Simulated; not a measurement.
# Formation energy and levels of the self-interstitial O_i (4-fold void) in ThSiO4 (I4_1/amd)

Wanted: the transition levels of a self-interstitial in ThSiO4 (I4_1/amd), from a cell of 48 host atoms with 1 O put in.

Program: an electronic-structure code. Level of theory: place-levels on PBEsol runs: charge-transition levels and formation energies with image-charge correction and potential alignment at the atomic sites. Results are calculated unless marked as measured.

## (1) The starting structure

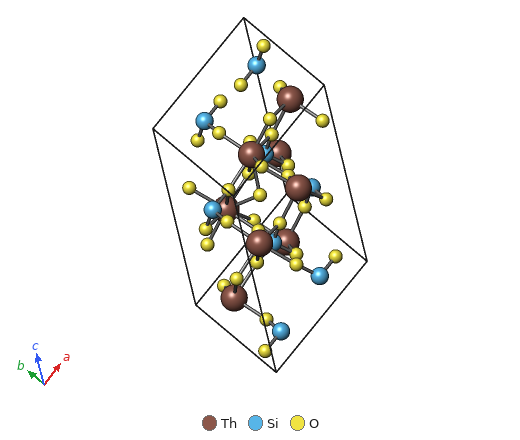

Start, viewed slightly off an axis; thorium brown, silicon blue, oxygen yellow.

The cell holds 49 atoms: 8 Th, 8 Si and 33 O. Its edges and angles: a = 9.515 Å, b = 9.515 Å, c = 10.083 Å, α = 58.0°, β = 58.0°, γ = 64.0°. It derives from ThSiO4 (space group I4_1/amd). Nearest the centre at fractional (0.537, 0.588, 0.713): O49 at 0.00 Å, O26 at 2.00 Å, O35 at 2.00 Å, O18 at 2.01 Å, O39 at 2.01 Å, Th3 at 2.41 Å, Th6 at 2.41 Å, O47 at 2.88 Å.

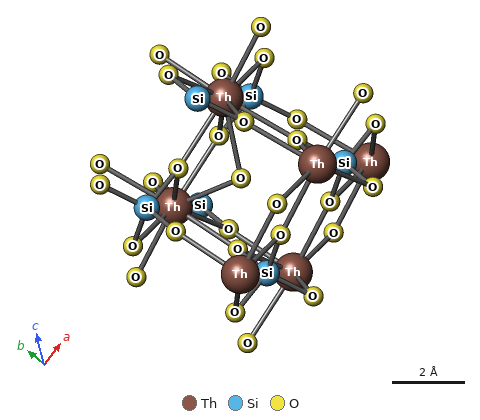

The atoms within 5 Å of the centre.

The host's dielectric constants go in as inputs: (3.70, 3.70, 3.93) for the electrons alone, (13.47, 13.47, 11.97) with the ions, from a response run on this crystal (DFPT, PBEsol) at that run's own cell.

The cell's shortest repeat is 9.5 Å.

## (2) The runs of each charge state

A transition level is the Fermi level at which two charge states cost the same, so each charge needs its own total energy, at its own relaxed structure.

Random displacements of about 0.05 Å break the site symmetry at the start, so that the relaxation can reach a distorted minimum if there is one. Forces are taken at one point at (¼, ¼, ¼). The cell holds 2 electrons more than the neutral one, with a uniform background that keeps it neutral on the whole.

The sampling was tested on the host first: at the k-points planned (1x1x1 shifted 0.25 0.25 0.25) its energy lies -0.001 eV an atom from the dense-mesh value, under the bound of 0.02 eV set for this test; that bounds the host's error, not the defect's.

One of the inputs; charge, spin and start change from state to state.

qm2.relax/input.yaml reads:

```yaml
crystal:
  lattice:
    - [0.0, 7.12975487, 6.30160584]
    - [7.12975487, 0.0, 6.30160584]
    - [7.12975487, 7.12975487, 0.0]
  atoms:
    - { symbol: Th, position: [0.0, 0.0, 0.5] }
    - { symbol: Th, position: [0.25, 0.25, 0.75] }
    - { symbol: Th, position: [0.5, 0.5, 0.0] }
    - { symbol: Th, position: [0.75, 0.75, 0.25] }
    - { symbol: Th, position: [0.125, 0.625, 0.375] }
    - { symbol: Th, position: [0.375, 0.875, 0.625] }
    - { symbol: Th, position: [0.625, 0.125, 0.875] }
    - { symbol: Th, position: [0.875, 0.375, 0.125] }
    - { symbol: Si, position: [0.0, 0.0, 0.0] }
    - { symbol: Si, position: [0.25, 0.25, 0.25] }
    - { symbol: Si, position: [0.5, 0.5, 0.5] }
    - { symbol: Si, position: [0.75, 0.75, 0.75] }
    - { symbol: Si, position: [0.125, 0.625, 0.875] }
    - { symbol: Si, position: [0.375, 0.875, 0.125] }
    - { symbol: Si, position: [0.625, 0.125, 0.375] }
    - { symbol: Si, position: [0.875, 0.375, 0.625] }
    - { symbol: O, position: [0.24484005, 0.42207044, 0.25515995] }
    - { symbol: O, position: [0.49484005, 0.67207044, 0.50515995] }
    - { symbol: O, position: [0.74484005, 0.92207044, 0.75515995] }
    - { symbol: O, position: [0.99484005, 0.17207044, 0.00515995] }
    - { symbol: O, position: [0.11984005, 0.79707044, 0.70292956] }
    - { symbol: O, position: [0.36984005, 0.04707044, 0.95292956] }
    - { symbol: O, position: [0.61984005, 0.29707044, 0.20292956] }
    - { symbol: O, position: [0.86984005, 0.54707044, 0.45292956] }
    - { symbol: O, position: [0.04707044, 0.36984005, 0.63015995] }
    - { symbol: O, position: [0.29707044, 0.61984005, 0.88015995] }
    - { symbol: O, position: [0.54707044, 0.86984005, 0.13015995] }
    - { symbol: O, position: [0.79707044, 0.11984005, 0.38015995] }
    - { symbol: O, position: [0.17207044, 0.99484005, 0.82792956] }
    - { symbol: O, position: [0.42207044, 0.24484005, 0.07792956] }
    - { symbol: O, position: [0.67207044, 0.49484005, 0.32792956] }
    - { symbol: O, position: [0.92207044, 0.74484005, 0.57792956] }
    - { symbol: O, position: [0.07792956, 0.25515995, 0.24484005] }
    - { symbol: O, position: [0.32792956, 0.50515995, 0.49484005] }
    - { symbol: O, position: [0.57792956, 0.75515995, 0.74484005] }
    - { symbol: O, position: [0.82792956, 0.00515995, 0.99484005] }
    - { symbol: O, position: [0.20292956, 0.88015995, 0.29707044] }
    - { symbol: O, position: [0.45292956, 0.13015995, 0.54707044] }
    - { symbol: O, position: [0.70292956, 0.38015995, 0.79707044] }
    - { symbol: O, position: [0.95292956, 0.63015995, 0.04707044] }
    - { symbol: O, position: [0.13015995, 0.45292956, 0.86984005] }
    - { symbol: O, position: [0.38015995, 0.70292956, 0.11984005] }
    - { symbol: O, position: [0.63015995, 0.95292956, 0.36984005] }
    - { symbol: O, position: [0.88015995, 0.20292956, 0.61984005] }
    - { symbol: O, position: [0.00515995, 0.82792956, 0.17207044] }
    - { symbol: O, position: [0.25515995, 0.07792956, 0.42207044] }
    - { symbol: O, position: [0.50515995, 0.32792956, 0.67207044] }
    - { symbol: O, position: [0.75515995, 0.57792956, 0.92207044] }
  supercell: [1, 1, 1]
  defects: [{ interstitial: { symbol: O, position: [0.5367, 0.5883, 0.7133] } }]
total_charge: -2
basis:
  ecutwfc: 420
  xc_grid: 2
hamiltonian:
  xc: pbesol
kpoints:
  mp_grid: { grid: [1, 1, 1], shift: [0.25, 0.25, 0.25] }
scf:
  occupations: { method: fixed }
  max_iter: 60
output:
  forces: true
  charged_corrections: { epsilon: [3.7, 3.7, 3.93], static_epsilon: [13.47, 13.47, 11.97] }
relax:
  f_tol: 0.02
  max_steps: 80
  random_displacement: { amplitude: 0.05, seed: 3083 }
checkpoint:
  write: "../qm2.relax.run"
  compress: false
  write_wavefunctions: true
  write_every: 100000
```

Command:

```console
> dft run input.yaml --threads 4 --pin off --max-ram 7536MiB --backend cpu --events-out ev --progress --plain --runs-dir out
```

The run of this state that the levels use, under PBEsol:

qm2.point/input.yaml reads:

```yaml
crystal:
  checkpoint: "../qm2.relax.run"
  host: checkpoint
total_charge: -2
basis:
  ecutwfc: 420
  xc_grid: 2
hamiltonian:
  xc: pbesol
kpoints:
  mp_grid: { grid: [1, 1, 1], shift: [0.25, 0.25, 0.25] }
scf:
  occupations: { method: fixed }
  max_iter: 60
output:
  forces: true
  eigenvalues: true
  charged_corrections:
    epsilon: [3.7, 3.7, 3.93]
    static_epsilon: [13.47, 13.47, 11.97]
    defect_position: [0.5367, 0.5883, 0.7133]
  eigenstates: { localisation: true }
  populations: true
checkpoint:
  read: "../qm2.relax.run"
  write: "../qm2.point.run"
  compress: false
  write_wavefunctions: false
  write_every: 100000
```

Relaxations under PBEsol at one point at (¼, ¼, ¼); times on 4 threads of Arm Neoverse V1, shared host:

| charge | moment (μB) | occupations | outcome | steps | largest displacement against the far atoms (Å) | time |
| --- | --- | --- | --- | --- | --- | --- |
| −2 | 0 | fixed | converged | 9 | 0.62 | 52 s |
| −2 | 2 | fixed | converged | 13 | 1.44 | 2.6 min |
| −1 | 1 | fixed | converged | 15 | 1.43 | 3 min |
| 0 | 0 | fixed | converged | 12 | 1.18 | 85 s |
| 0 | 2 | fixed | converged | 16 | 0.56 | 3 min |
| +1 | 1 | fixed | converged | 16 | 1.11 | 4.5 min |

Single points under PBEsol at one point at (¼, ¼, ¼); times on 4 threads of Arm Neoverse V1, shared host:

| charge | moment (μB) | occupations | outcome | time |
| --- | --- | --- | --- | --- |
| −2 | 0 | fixed | converged | 6.6 s |
| −2 | 2 | fixed | converged | 21 s |
| −1 | 1 | fixed | converged | 22 s |
| 0 | 0 | fixed | converged | 7.1 s |
| 0 | 2 | fixed | converged | 21 s |
| +1 | 1 | fixed | converged | 20 s |

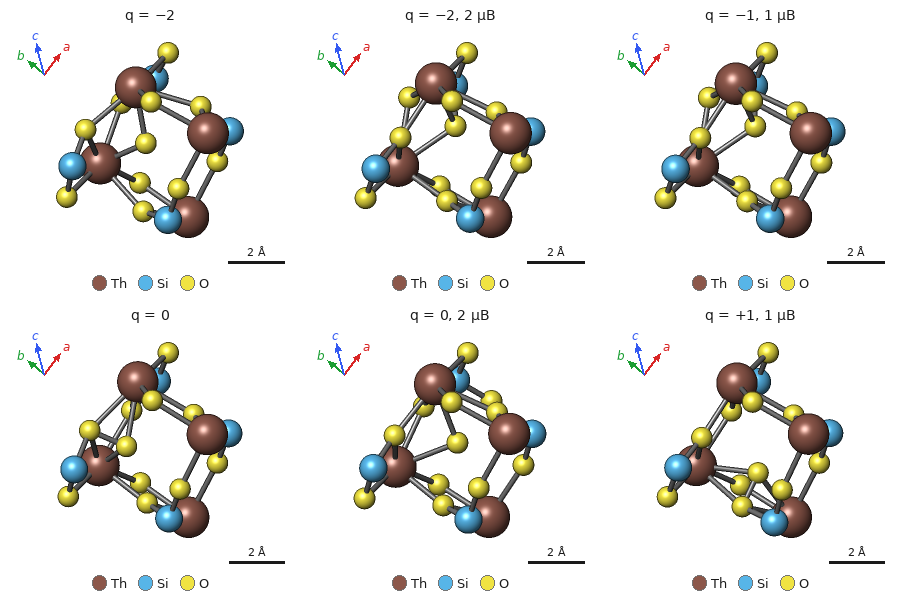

The structures near the centre after relaxation with PBEsol, by charge.

Distances (Å) from O49 to the nearest atoms after relaxation with PBEsol:

| charge | moment (μB) | 1. | 2. | 3. | 4. | 5. | 6. |
| --- | --- | --- | --- | --- | --- | --- | --- |
| −2 | 0 | Th 2.14 | Th 2.14 | O 2.46 | O 2.47 | O 2.49 | O 2.50 |
| −2 | 2 | Si 1.78 | O 1.98 | Th 2.49 | O 2.52 | Th 2.54 | O 2.57 |
| −1 | 1 | Si 1.78 | O 1.98 | Th 2.48 | O 2.53 | Th 2.54 | O 2.57 |
| 0 | 0 | O 1.49 | Si 2.33 | Th 2.39 | Th 2.41 | O 2.50 | O 2.70 |
| 0 | 2 | O 2.11 | O 2.14 | O 2.31 | Th 2.50 | Th 2.53 | O 2.63 |
| +1 | 1 | O 1.39 | Si 2.42 | O 2.45 | Th 2.47 | O 2.68 | Th 2.71 |

## (3) place-levels, PBEsol

A charged cell interacts with its images and the background, and its potential has another zero than the host's. place-levels removes the first by a point-charge model, screened by the static dielectric constant since the ions have relaxed around the charge, and the second by comparing potentials at atoms far from the defect.

The host is a run of the defect-free crystal in the same cutoffs, grids and k-points, so that basis and sampling errors cancel in part in the differences. Its band edges come from a run of the primitive cell that searches the zone for them. Chemical potentials are energies per atom of O (O2 molecule), run with the same functional and cutoff.

levels.point.yaml reads:

```yaml
host:
  run: host.point.run
  levels_from: { run: edges.point.run }
states: [qm2.point.run, qm2_M2.point.run, qm1_M1.point.run, q0.point.run, q0_M2.point.run, qp1_M1.point.run]
geometry_from:
  qm2.point.run: qm2.relax.run
  qm2_M2.point.run: qm2_M2.relax.run
  qm1_M1.point.run: qm1_M1.relax.run
  q0.point.run: q0.relax.run
  q0_M2.point.run: q0_M2.relax.run
  qp1_M1.point.run: qp1_M1.relax.run
  host.point.run: host.relax.run
chemical_potentials:
  O:
    energy: -558.282649
    dataset: "<sha256 of the dataset>"
epsilon: [3.7, 3.7, 3.93]
static_epsilon: [13.47, 13.47, 11.97]
vertical:
  - { from: qm2_M2.point.run, to: qm2_M2.point_neutral.run }
  - { from: qm1_M1.point.run, to: qm1_M1.point_neutral.run }
  - { from: qp1_M1.point.run, to: qp1_M1.point_neutral.run }
```

Command:

```console
> dft place-levels levels.point.yaml -- --threads 4 --pin off --max-ram 7536MiB
```

Numbers of over 12 decimals in the logs are rounded to 6 here.

Output:

```text
[... repeated set-up lines and file paths are left out, and long positions are rounded to six places ...]
(+1/0) 0.030 eV above the valence edge, 4.951 eV under the conduction edge
(0/-1) 2.145 eV above the valence edge, 2.836 eV under the conduction edge
(-1/-2) 2.483 eV above the valence edge, 2.497 eV under the conduction edge
formation energy of charge +1: +1.453 eV with the Fermi level at the valence edge
formation energy of charge 0: +1.483 eV with the Fermi level at the valence edge
formation energy of charge -1: +3.628 eV with the Fermi level at the valence edge
formation energy of charge -2: +6.111 eV with the Fermi level at the valence edge
vertical -2 to 0: no energy, since no alignment is typed
  the change from vertical[0].from (qm2_M2.point.run) to vertical[0].to (qm2_M2.point_neutral.run): by its spins about the atoms it stands at 0.584 0.746 0.749, with an rms radius of about 2.8 Å (1.7 1.6 1.6 Å across the planes of the cell's vectors); [...]
vertical -1 to 0: no energy, since no alignment is typed
  the change from vertical[1].from (qm1_M1.point.run) to vertical[1].to (qm1_M1.point_neutral.run): by its spins about the atoms it stands at 0.581 0.751 0.745, with an rms radius of about 1.7 Å (1.0 1.0 1.0 Å across the planes of the cell's vectors); [...]
vertical +1 to 0: no energy, since no alignment is typed
  the change from vertical[2].from (qp1_M1.point.run) to vertical[2].to (qp1_M1.point_neutral.run): by its potential at epsilon [3.7, 3.7, 3.93] it stands at 0.533 0.638 0.545, with an rms radius of about 1.8 Å (1.3 0.7 1.0 Å across the planes of the cell's [...]
  edges by pbesol of host.levels_from (edges.point.run), its mesh sampled to repeats of 35.67 Å (the valence edge +0.127 eV and the conduction edge -0.109 eV from those of the host's own run), gap 4.981 eV; the host is sampled to repeats of 9.52 Å
  the defect's cells are sampled to repeats of 9.52 Å, like sampling
  charge +1: -128014.5332 eV with its correction of +0.269 eV, at epsilon [13.47, 13.47, 11.97], aligned at sites: +0.0824 eV, mean over 14 atomic sites at or beyond 4.76 Å from the defect at [0.5367, 0.5883, 0.7133], with +0.000000 for the charge's moments [...]
  charge 0: +0.000 eV for its dipole among its images, +0.024 omitted
  charge -1: -127997.0881 eV with its correction of +0.001 eV, at epsilon [13.47, 13.47, 11.97], aligned at sites: +0.1853 eV, mean over 14 atomic sites at or beyond 4.76 Å from the defect at [0.5367, 0.5883, 0.7133], with +0.000000 for the charge's moments [...]
  charge -2: -127986.9696 eV with its correction of +0.373 eV, at epsilon [13.47, 13.47, 11.97], aligned at sites: +0.1861 eV, mean over 14 atomic sites at or beyond 4.76 Å from the defect at [0.5367, 0.5883, 0.7133], with +0.000000 for the charge's moments [...]
  charge 0: states[4] (q0_M2.point.run) stands 1.720 eV higher, with a moment of 2.00 μB against 0.00
  charge -2: states[1] (qm2_M2.point.run) stands 2.733 eV higher, with a moment of 2.00 μB against 0.00
  of states[5] (qp1_M1.point.run): its alignment with the host at atomic sites is doubtful: the mean over the far sites moves by -0.0948 eV from their farther parts to their nearer, more than 0.05 eV. [...]
  of states[3] (q0.point.run): its displacements don't fall off away from the defect: farther atoms stand 0.045 Å off the host's places. [...]
  of states[2] (qm1_M1.point.run): its alignment with the host at atomic sites is doubtful: the mean over the far sites moves by -0.1299 eV from their farther parts to their nearer, more than 0.05 eV. [...]
  of states[0] (qm2.point.run): how wide its charge is, is not read beside other atoms or cores, and a band state would take no correction. [...]
  of states[4] (q0_M2.point.run): its displacements don't fall off away from the defect: farther atoms stand 0.043 Å off the host's places. [...]
  of states[1] (qm2_M2.point.run): it parts from the run at its places by a charge that spreads by about 1.7 Å along one vector (1.4 Å or more is wide), by the spins about the atoms, where the cell does not tell a trapped carrier from a band state. [...]
  of vertical[0].from (qm2_M2.point.run): its displacements don't fall off away from the defect: farther atoms stand 0.071 Å off the host's places. [...]
  of vertical[0].to (qm2_M2.point_neutral.run): its displacements don't fall off away from the defect: farther atoms stand 0.071 Å off the host's places. [...]
  of vertical[1].from (qm1_M1.point.run): its displacements don't fall off away from the defect: farther atoms stand 0.066 Å off the host's places. [...]
  of vertical[1].to (qm1_M1.point_neutral.run): its displacements don't fall off away from the defect: farther atoms stand 0.066 Å off the host's places. [...]
  of vertical[2].from (qp1_M1.point.run): its displacements don't fall off away from the defect: farther atoms stand 0.03 Å off the host's places. [...]
  of vertical[2].to (qp1_M1.point_neutral.run): its displacements don't fall off away from the defect: farther atoms stand 0.03 Å off the host's places. [...]
```

Run time: 0.52 s. Hardware: 4 threads of Arm Neoverse V1, shared host.

Levels between the charges placed, in eV above the valence top:

|  | gap (eV) | (+1/0) | (0/−1) | (−1/−2) |
| --- | --- | --- | --- | --- |
| PBEsol | 4.98 | 0.03 | 2.15 | 2.48 |

Corrections by state:

| charge | moment (μB) | image terms and alignment (eV) | band filling (eV) | ε used | over the lowest of its charge, as the program ranks them, band filling apart (eV) |
| --- | --- | --- | --- | --- | --- |
| +1 | 1.0 | 0.269 | - | principal values (11.97, 13.47, 13.47) | 0.000 |
| 0 | 0.0 | 0.000 | - | - | 0.000 |
| −1 | 1.0 | 0.001 | - | principal values (11.97, 13.47, 13.47) | 0.000 |
| −2 | 0.0 | 0.373 | - | principal values (11.97, 13.47, 13.47) | 0.000 |
| 0 | 2.0 | 0.000 | - | - | 1.720 |
| −2 | 2.0 | -0.014 | - | principal values (11.97, 13.47, 13.47) | 2.733 |

The charged structures listed were also run neutral, and place-levels reads from each pair, by the potential or the spins, how wide the charge is by which they differ; that can be the carrier of either run.

| charge | rms radius (Å) | spread where it is widest against the cell (Å) | wide from (Å) | reading |
| --- | --- | --- | --- | --- |
| +1 | 1.8 | 1.30 | 1.36 | narrow |
| −1 | 1.7 | 1.02 | 1.36 | narrow |

The neutral runs of these pairs need not share the spin of the lowest neutral state, and very wide values only mean spread over the cell.

From the program's caveats on the states, each cut to its opening words:

- charge +1 (1 μB): its alignment with the host at atomic sites is doubtful: the mean over the far sites moves by -0.0948 eV from their farther parts to their nearer, more than [...]
- charge +1 (1 μB): its displacements don't fall off away from the defect: farther atoms stand 0.03 Å off the host's places
- charge 0: its displacements don't fall off away from the defect: farther atoms stand 0.045 Å off the host's places
- charge −1 (1 μB): its alignment with the host at atomic sites is doubtful: the mean over the far sites moves by -0.1299 eV from their farther parts to their nearer, more than [...]
- charge −1 (1 μB): its displacements don't fall off away from the defect: farther atoms stand 0.066 Å off the host's places
- charge −1 (1 μB): flagged: stability check not made
- charge −2: how wide its charge is, is not read beside other atoms or cores, and a band state would take no correction
- charge −2: its alignment with the host at atomic sites is doubtful: the mean over the far sites moves by -0.1111 eV from their farther parts to their nearer, more than [...]
- charge −2: its displacements don't fall off away from the defect: farther atoms stand 0.068 Å off the host's places
- charge 0 (2 μB): its displacements don't fall off away from the defect: farther atoms stand 0.043 Å off the host's places
- charge −2 (2 μB): it parts from the run at its places by a charge that spreads by about 1.7 Å along one vector (1.4 Å or more is wide), by the spins about the atoms, where the [...]
- charge −2 (2 μB): its displacements don't fall off away from the defect: farther atoms stand 0.071 Å off the host's places
- charge −2 (2 μB): its moments are held at its close (magnetization.spin_locking), by a field of 1.341 eV a Bohr magneton, and its energy and levels are of the state that this [...]

Chemical potentials of the elements' reference phases, run alike. Formation energy by charge state (elemental references; gap 4.98 eV):

| charge | at valence top (eV) | at conduction bottom (eV) | correction included (eV) |
| --- | --- | --- | --- |
| +1 | 1.45 | 6.43 | 0.27 |
| 0 | 1.48 | 1.48 | 0.00 |
| −1 | 3.63 | -1.35 | 0.00 |
| −2 | 6.11 | -3.85 | 0.37 |

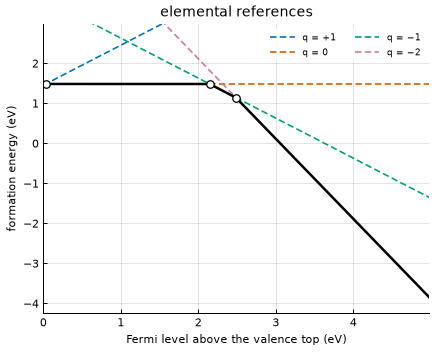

Formation energy against Fermi level; the thick line follows the lowest charge state and circles mark the transition levels.

The charge transition levels (eV, zero at the valence-band top of the host):

|  | conduction bottom | valence top |
| --- | --- | --- |
| O_i (4-fold void) | 4.98 | 0.00 |

|  | level | energy (eV) |
| --- | --- | --- |
| O_i (4-fold void) | (+1/0) | 0.03 |
| O_i (4-fold void) | (0/−1) | 2.15 |
| O_i (4-fold void) | (−1/−2) | 2.48 |

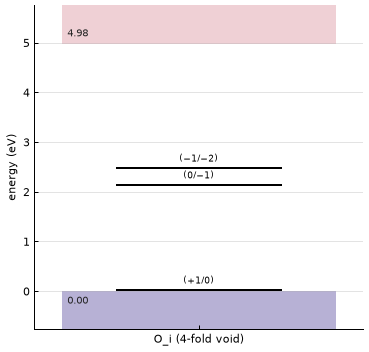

Charge transition levels. Shaded: valence and conduction bands.

## (4) Results

- gap of the host: 4.98 eV (PBEsol)
- level (plus 1/0): 0.03 eV above the valence top
- level (0/minus 1): 2.15 eV above the valence top
- level (minus 1/minus 2): 2.48 eV above the valence top
- lowest of the charges placed, just above the valence top (0.02 eV): +1
- lowest of the charges placed, just below the conduction bottom (0.02 eV): −2
- lowest formation energy at mid-gap of the charges run, elemental references: 1.13 eV

Of the charges placed (−2, −1, 0 and +1), the lowest changes at 0.03 eV (+1/0), 2.15 eV (0/−1) and 2.48 eV (−1/−2) above the valence top, in a gap of 4.98 eV. (+1/0) lies nearer to a band edge than the share of the finite-size correction in it (0.27 eV), and that correction holds for a localised charge alone. (+1/0) lies 0.03 eV from a band edge, less than the doubt on such levels. Charges above +1 and below −2 were not placed, so these runs say nothing of levels that involve them. States placed: +1 at 1 μB; 0 at 0 μB and 2 μB; −1 at 1 μB; −2 at 0 μB and 2 μB. Other spin states or structures, where not listed, weren't placed. At charge −2, −1, 0 and +1 the atom put in ends up to 1.4 Å from its starting place, so the name tells the start alone and the levels can join different sites. The program doubts the alignment of potentials for at least one state, a sign that the cell is small. Keep in mind: one k-point off the zone centre stands for the whole zone; PBEsol makes the gap too small and tends to spread out bound carriers; where a gas molecule sets a chemical potential or the host's formation energy, its binding is uncorrected; spin–orbit coupling, which can matter with heavy atoms, is left out.

[Logs are printed without paths, hosts, clocks, repeated set-up lines and the standing remarks that a program may print on its own settings, such as how far it seeks lower states.]

[Hosts, paths, dates, database ids (printed as entryN), source tags and the programs' standing remarks are cut or masked in the printed files.]

[Where a table of states has a column of steps, it counts the stored structures, which are thinned; the runs took as many ionic steps or more.]

[A defect's name tells the site on which it was built; relaxed atoms can leave that site.]

[For some hosts the program warned that the k-mesh of the response run may be too coarse for force constants and the static dielectric constant; such warnings are not shown here.]
